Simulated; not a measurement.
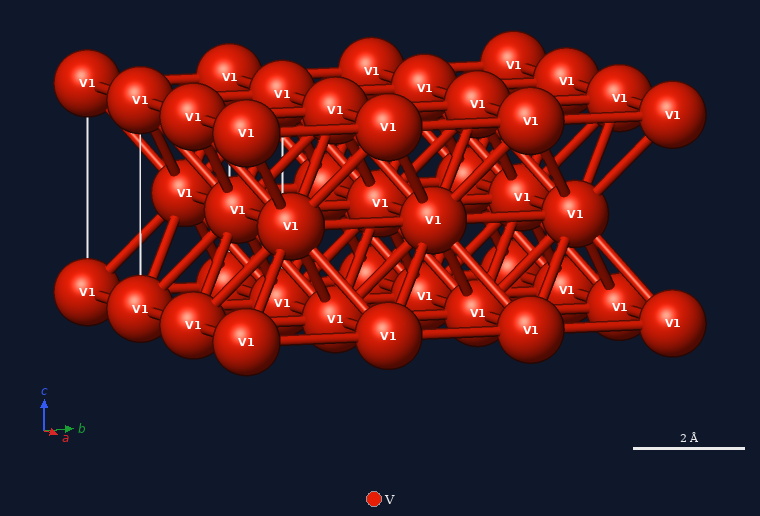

Figure 1. The structure (ball-and-stick view of the cell 2 times as large as that of the calculation, set on its symmetry axes, repeated 3 × 3 × 1, seen slightly off an axis; atoms are numbered from 1 in the order of the input).

V: field-gradient calculation

The run: field-gradient calculation of V (1 atom in the cell). Method and program: DFT, PBE, PAW with the program's default frozen-core files, scalar-relativistic, spin-polarised.

The structure derives from an entry of the Crystallography Open Database. It belongs to a series of runs on one base structure; here: x and y stretched by +2 %, z held, PAW files. Figures and captions count atoms from 1; the log counts them from 0 in places.

## The input
```yaml
crystal:
  lattice:
    - [0.0, 1.9329, 1.895]
    - [1.9329, 0.0, 1.895]
    - [1.9329, 1.9329, 0.0]
  atoms:
    - { symbol: V, position: [0.0, 0.0, 0.0], spin: 1.5 }
magnetization:
  spin_polarized: true
kpoints:
  mp_grid: { grid: [15, 15, 15] }
scf:
  occupations: { method: fermi_dirac, width: 0.08 }
hamiltonian:
  xc: pbe
  pseudopotentials: { kind: paw }
output:
  forces: true
  stress: true
  eigenvalues: true
  efg: { contact_densities: true }
```

Hardware: 1 thread of an x86-64 CPU, shared host.

## Log
```
Engine: dft, x86_64-unknown-linux-gnu
Pseudopotentials: kind: paw
Pseudopotential: V, paw, valence charge 13, recommended cutoff 420 eV (normal), V.paw
Functional definition: PBE
  parameter kappa = 0.804
  parameter beta = 0.06672455060314922
  exchange = pbe_x(kappa = kappa, mu = beta*pi^2/3)
  correlation = pbe_c(beta = beta)
Crystal: 1 atoms, lattice volume = 14.160 Å³
Basis set: ecut = 420 eV, 283 PW (Γ), exchange–correlation on 40×40×40 points (8 copies of the dense FFT grid, shifted against one another)
Bands: 12, of which v1, the nominal top of the filled ones, is band 7 counted from 1 (6 counted from 0)
Symmetry: 16 space group operations
Space group: I4/mmm (ITA 139), of the structure as read, at distance tolerance 2.4e-5 Å
Magnetic group: BNS 139.531 (UNI 1191), of the structure as read, at distance tolerance 2.4e-5 Å
k-points: 288 of 3375
Non-local potential: V, projectors of the file, l = 0: 3, l = 1: 2, l = 2: 3, l = 3: 1
PAW form: soft (Blöchl's): semilocal exchange-correlation on the pseudo side does not see the compensation charge
PAW one-centre angular grid: V, 590 points (default); XC on 64 Gauss nodes
Initial density: superposition of atomic densities (chi_scale 0.1, normalization cell)
Starting moments: Σ|m| = 1.5 μB on 1 of 1 site
Initial wavefunctions: pseudopotential atomic-orbital guess
Functional: x = pbe(κ = 0.804, μ = 0.2195149727645171), c = pbe(β = 0.06672455060314922)
SCF iter   1: F=—  HF=-2913.150142 eV  |F-HF|=—  |Δ(HF+E_count)|=         —  Δρ=1.46e-1 (↑1.46e-1 ↓5.56e-2)  dr2=1.62e0  dr2_m=1.18e0  M=0.253 μB ∫|m|=0.253 μB  β_m=0.30  ethr=3.10e-3  ⟨swp⟩=4.1  Hψ=32848  notcnv=0
Mixer restart at iter 1: flushing history
preconditioner: auto → none  [metal: Δε(μ)=0.008 eV  Ē_g=8.644 eV  σ=0.080 eV  W_gap=0.02  n_scr=0 (ndim 8)  ℏωp=22.1 eV  f_vac=0.000  D(μ)=1.36/eV (n_scr^D=14)]
SCF iter   2: F=—  HF=-2912.099042 eV  |F-HF|=—  |Δ(HF+E_count)|=    1.05e0  Δρ=7.26e-2 (↑7.26e-2 ↓5.89e-2)  dr2=8.76e-2  dr2_m=5.40e-1  M=0.272 μB ∫|m|=0.272 μB  β_m=0.42  ethr=3.10e-3  ⟨swp⟩=2.9  Hψ=18206  notcnv=0  defer=143
SCF iter   3: F=—  HF=-2912.095731 eV  |F-HF|=—  |Δ(HF+E_count)|=   3.31e-3  Δρ=3.49e-2 (↑2.86e-2 ↓3.49e-2)  dr2=6.92e-3  dr2_m=1.28e-1  M=0.202 μB ∫|m|=0.202 μB  β_m=0.63  ethr=6.74e-4  ⟨swp⟩=2.1  Hψ=9822  notcnv=0  defer=143
SCF iter   4: F=—  HF=-2912.185724 eV  |F-HF|=—  |Δ(HF+E_count)|=   9.00e-2  Δρ=4.29e-3 (↑4.25e-3 ↓4.29e-3)  dr2=1.05e-3  dr2_m=1.92e-3  M=0.061 μB ∫|m|=0.061 μB  β_m=0.82  ethr=5.32e-5  ⟨swp⟩=2.0  Hψ=13772  notcnv=0  defer=143
SCF iter   5: F=—  HF=-2912.185818 eV  |F-HF|=—  |Δ(HF+E_count)|=   9.39e-5  Δρ=6.55e-4 (↑4.81e-4 ↓6.55e-4)  dr2=1.14e-4  dr2_m=1.31e-5  M=0.010 μB ∫|m|=0.010 μB  β_m=0.91  ethr=8.07e-6  ⟨swp⟩=2.3  Hψ=9710  notcnv=0  defer=143
SCF iter   6: F=—  HF=-2912.186109 eV  |F-HF|=—  |Δ(HF+E_count)|=   2.92e-4  Δρ=6.50e-4 (↑6.50e-4 ↓2.81e-4)  dr2=5.06e-5  dr2_m=1.94e-5  M=0.007 μB ∫|m|=0.007 μB  β_m=0.95  ethr=8.77e-7  ⟨swp⟩=1.9  Hψ=8135  notcnv=0  defer=143
SCF iter   7: F=—  HF=-2912.186126 eV  |F-HF|=—  |Δ(HF+E_count)|=   1.64e-5  Δρ=1.10e-4 (↑1.10e-4 ↓8.54e-5)  dr2=1.75e-7  dr2_m=1.21e-6  M=0.001 μB ∫|m|=0.001 μB  β_m=0.98  ethr=3.89e-7  ⟨swp⟩=2.8  Hψ=10613  notcnv=0  defer=143
SCF iter   8: F=—  HF=-2912.186126 eV  |F-HF|=—  |Δ(HF+E_count)|=   2.82e-7  Δρ=1.16e-5 (↑1.16e-5 ↓9.66e-6)  dr2=5.60e-8  dr2_m=1.06e-9  M=-0.000 μB ∫|m|=0.000 μB  β_m=0.99  ethr=1.34e-9  ⟨swp⟩=2.7  Hψ=10769  notcnv=0  defer=143
SCF iter   9: F=—  HF=-2912.186126 eV  |F-HF|=—  |Δ(HF+E_count)|=   1.71e-8  Δρ=1.14e-6 (↑1.14e-6 ↓9.77e-7)  dr2=8.92e-11  dr2_m=1.21e-10  M=-0.000 μB ∫|m|=0.000 μB  β_m=0.99  ethr=4.31e-10  ⟨swp⟩=2.9  Hψ=11010  notcnv=0  defer=143
SCF iter  10: F=-2912.186126 eV  HF=-2912.186126 eV  |F-HF|=1.76e-10  |Δ(HF+E_count)|=  2.96e-10  Δρ=7.61e-7 (↑7.61e-7 ↓6.06e-7)  dr2=2.34e-10  dr2_m=3.85e-12  M=-0.000 μB ∫|m|=0.000 μB  ethr=1.00e-12  ⟨swp⟩=1.9  Hψ=20312  notcnv=0
SCF 1 converged in 10 iterations: F = -2912.186126 eV  dr2 = 2.34e-10
  greatest PAW one-centre occupation: 1.000 electrons in one spin orbital (limit 2), on the V atom at site 0 (counted from 0), in its partial waves of l = 0
```

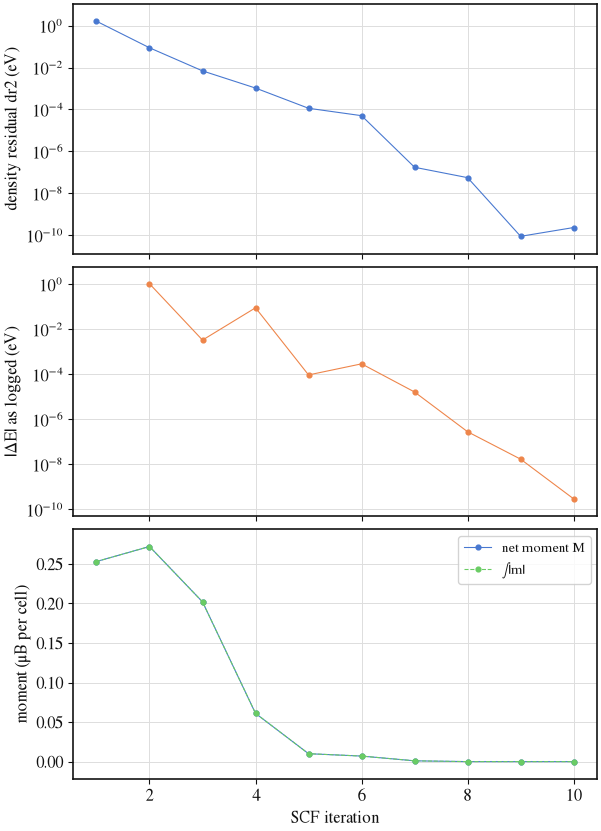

Figure 2. Convergence of the self-consistent field: density residual dr2, size of the energy change and magnetic moment against the SCF iteration. The residual comes down, with one marked jump up, by a factor of about 2.5, at step 10. The net moment goes from 0.3 to 0.0 μB per cell, and ∫|m| falls to zero.

```
WARN: the starting moments were not kept: the SCF closed with an absolute magnetisation of 5.4e-6 μB, where they sum to 1.5 μB in size (1 site). That is at most 0.1 of that sum. Measured as dr2_m measures the in/out step, that magnetisation stands 1.3e-11 eV from none, at or under the dr2_threshold of 1.0e-7 eV: it is no larger than a step whose dr2_m would equal this threshold. The system may hold no moment; this SCF shows only that its start led to no more than that. To try another start: raise the starting moments (crystal.atoms[].spin, magnetization.per_species, magnetization.initial_magnetization, or on a non-collinear deck that types none of these the spinor_matrix: blocks that start its atoms; where the total moment is fixed, keep their sum and leave initial_magnetization as it is; typed ones take the place of any that the run laid by itself, positive ones on a crystal's lanthanoids without a Hubbard term where scf.initial_density.shell_occupations: [] is typed) or, if the notice of its spin-set hold's release reads "site moments contracting" or "site moments show no strong build", lengthen the hold (scf.mixing.spin_hold: { on: { confirm: 4 } }). Each may lead to a state that holds a moment. A second SCF, from the converged charge density, with the starting moments and any scf.initial_density.shell_occupations laid on it anew, would have followed, and was not run: the deck does not ask for one (magnetization.retry_lost_moments is false, the default). To let it run, set magnetization.retry_lost_moments: true and run the deck again, where that key's refused combinations let it; where memory then withholds it, that run's warning says so.
SCF converged after 10 iterations
Magnetization: -0.0000 μB (6.5000 up, 6.5000 down)
Absolute magnetization: 0.0000 μB (∫|ρ↑−ρ↓|, with the PAW one-centre terms)
Spin contamination: 0.0000 ħ² per cell (⟨S²⟩ above its minimum at these occupations)
Per-site moments (μB) at R_I (Å): [(-4.300969701579618e-6, 1.116582519726067)]
Free energy (F): -2912.186126 eV
Harris-Foulkes:  -2912.186126 eV  (|F-HF|=1.76e-10)
Internal energy: -2912.148149 eV  (E = F + TS)
E sigma→0 (E₀):  -2912.167138 eV
Entropy (-TS):   -0.037977 eV (-37.977 meV/atom)
Fermi energy:    15.892463 eV
--- Per-component energies (eV) ---
  E_band       = -156.793065
  E_kinetic    = 335.047250
  E_local      = -928.515132  (includes V_loc(G=0)·N_el)
  E_nonlocal   = -45.860405
  E_hartree    = 422.179933
  E_xc         = -130.074297
  E_vxc        = -164.859493  (∫ρ·V_xc dr)
  E_paw        = -1112.279694  (= ΣΔE_a)
  E_vpaw       = -196.964790  (= ΣTr[D̂ρ^β])
  E_aug_tail   = 0.000264  (compensation charges beyond the density's cutoff)
  E_ewald      = -1452.646067
  E_smearing   = -0.037977  (= −TS)
  E_closure    = 0.000000  (closes the sum)
  Σ components = -2912.186126   (vs F -2912.186126, Δ=0.00e0)
--- Forces (eV/Å), atoms counted from 1 ---
  atom   1  V     -0.00000000     0.00000000     0.00000000
  max |Σ_I F_I| component: 2.47e-32 eV/Å
--- Stress (GPa, compression-positive) ---
       -1.501546       0.000000       0.000000
        0.000000      -1.501546       0.000000
        0.000000       0.000000      -6.347787
  P = ⅓ Tr σ = -3.1170 GPa (-31.170 kbar)
--- PAW observables at the nuclei: V_zz in 10²¹ V/m², potentials from the cell's mean, atoms counted from 1 ---
  atom   1  V  V_zz =    +0.472551   η = 0.0000   by run symmetry: allowed
            electrostatic potential = -2696.805688 V   contact ρ = 66011.842745 e/Å³   contact ρ_s (e/Å³): all electrons -0.000001, valence -0.000008
--- Band table (eV; the first three rows and the last of 576) ---
  k-point 0 ↑: bands = ["-48.1682", "-21.5481", "-21.5473", "-21.5473", "9.1109", "16.0107", "16.0107", "16.1806", "17.6693", "17.8541", "33.4605", "38.3155"]
  k-point 1 ↑: bands = ["-48.1618", "-21.5819", "-21.5520", "-21.5517", "9.2730", "15.9562", "16.0664", "16.2053", "17.6399", "17.8179", "33.5385", "37.1458"]
  k-point 2 ↑: bands = ["-48.1435", "-21.6783", "-21.5655", "-21.5626", "9.7418", "15.7524", "16.1971", "16.3234", "17.5931", "17.7461", "33.4163", "35.2433"]
  k-point 287 ↓: bands = ["-47.9611", "-22.2554", "-21.8471", "-21.8286", "12.6014", "13.3858", "18.3576", "18.7822", "19.1618", "20.3948", "27.5750", "28.5597"]
```

## Summary

| quantity | value |
| --- | --- |
| outcome | converged |
| space group (tolerance 0.01 Å) | I4/mmm (139) |
| electrons treated | 13 |
| free energy | −2912.1861 eV |
| Fermi energy | 15.892 eV |
| net moment of the cell | 0.00 μB |
| integrated absolute moment | 0.00 μB |
| pressure | −3.12 GPa |
| field gradient V_zz (10²¹ V/m²) | V 0.47 |
| largest force (length of the vector) | under 0.001 eV/Å |
| wall time | 6.3 s |
| peak memory | 0.5 GiB |

## Notes

The program warns: some starting moments were not kept.
